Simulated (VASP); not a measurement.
# The band structure of ZrO₂

ZrO₂, cubic, space group Fm3̄m (No. 225), with a = 5.143 Å. The bands below were computed with r²SCAN in VASP (a plane-wave cutoff of 460 eV and 8 × 8 × 8 k-points). Dots are the computed points. Zero is the top of the valence band.

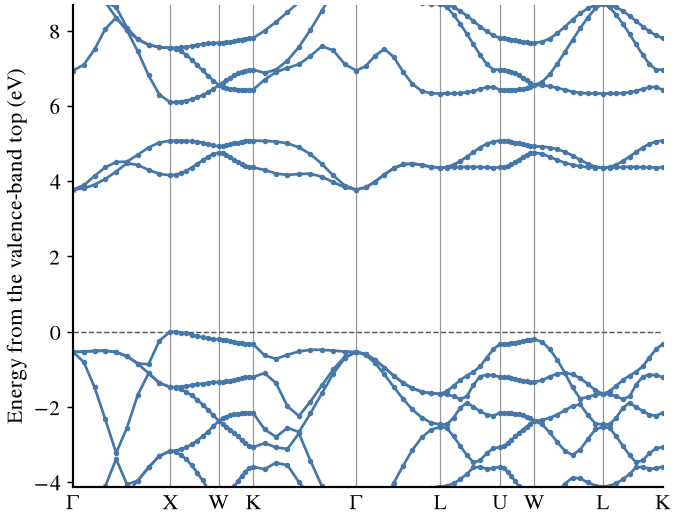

Along this path the valence-band top lies at X and the conduction-band bottom at Γ. That makes an indirect gap of 3.77 eV. Vertical transitions start at 4.15 eV, at X. Pure ZrO₂ takes this form only at high temperature.

Measured cost: 75 s on 4 MPI ranks of AMD EPYC 7R43 (Zen 3), shared host (VASP, SCF and bands, r2SCAN, ZrO2, 3 atoms, k-mesh 8×8×8, cutoff 460 eV).
